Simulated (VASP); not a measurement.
# Electron bands of GeS by r²SCAN and TB-mBJ

GeS (space group Pnma, No. 62), a = 10.519 Å, b = 3.601 Å and c = 4.398 Å. The same cell and path were run with r²SCAN and TB-mBJ in VASP. Each set has its zero at its own valence-band top.

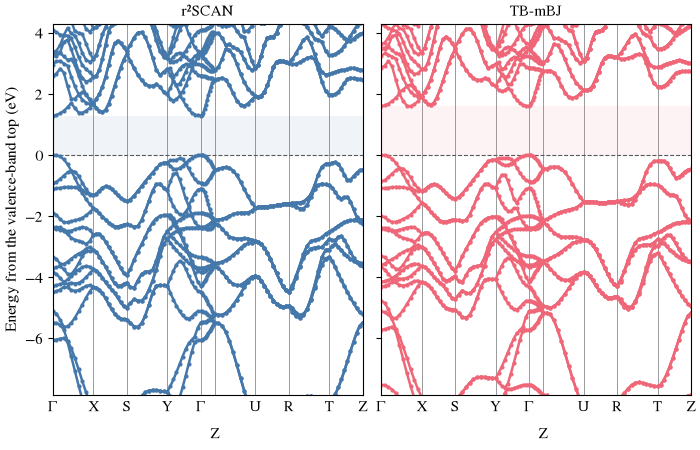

| functional | gap on the path (eV) | smallest vertical gap (eV) | valence top | conduction bottom |
| --- | --- | --- | --- | --- |
| r²SCAN | 1.29 | 1.29 | Γ | Γ |
| TB-mBJ | 1.59 | 1.60 | Γ | between X and Γ (about 27 % of the way from X) |

TB-mBJ gives the widest gap on this path, 1.59 eV, and r²SCAN the narrowest, 1.29 eV: 0.30 eV apart. The place of a band edge changes with the functional, as the table shows. Spin–orbit coupling isn't included.

Values given without a source come from calculations.

Measured cost of the runs behind these results (VASP, SCF and bands, GeS, 8 atoms, k-mesh 3×7×6, cutoff 410 eV), all on 4 MPI ranks of Intel Xeon 6975P-C (Granite Rapids), shared host:

| level | wall time |
| --- | --- |
| r2SCAN+rVV10 | 4.7 min |
| TB-mBJ | 2.3 min |
